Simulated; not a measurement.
# CsLuS₂: states at the band edges and the Seebeck coefficient

CsLuS₂ (space group R3̄m, No. 166), with a = 3.951 Å and c = 23.720 Å. Bands from the unnamed code (PBEsol, 18 × 18 × 18 k-points) were interpolated to a fine mesh. Transport follows from them with one relaxation time τ for all states and with bands that stay as they are when carriers are added.

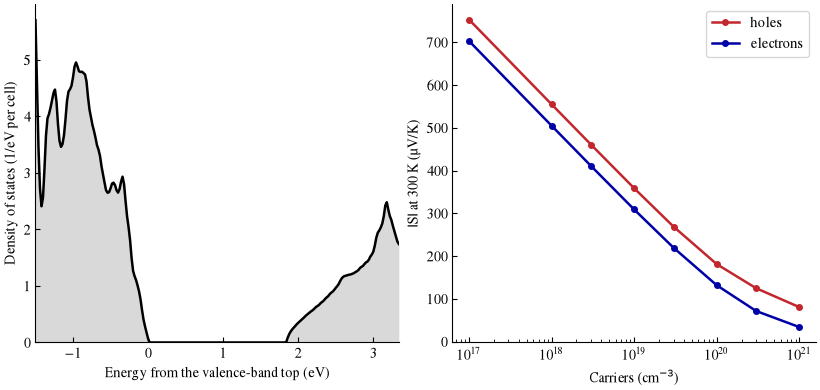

The computed gap is 1.85 eV; gaps from PBEsol are as a rule too small. Within 0.3 eV of the edges of the gap the cell has 0.33 states below and 0.099 above, both spins counted. Where an edge holds more states, the same number of carriers leaves the Fermi level further out of the band, so |S| is larger for holes: 181 against 132 µV/K for electrons at 10²⁰ cm⁻³. The structure is taken as given: this run doesn't tell whether it is the form that the compound takes at room conditions.

Measured cost of this study's runs, whether or not they are used above (unnamed code, PBEsol, CsLuS2, 4 atoms, cutoff 420 eV), all on 2 threads of Intel Xeon 6975P-C (Granite Rapids), shared host:

| run | k-mesh | dense mesh | runs | wall time |
| --- | --- | --- | --- | --- |
| SCF | 6×6×6 | – | 1 | 1.9 s |
| cell relaxation | 9×9×9 | – | 2 | 14 to 22 s each |
| SCF | 9×9×9 | – | 1 | 4.2 s |
| SCF, dense-mesh levels and bands, from a saved state | 9×9×9 | 18×18×18 | 1 | 20 s |
| SCF and states at listed k-points, from a saved state | 9×9×9 | – | 1 | 8.3 s |
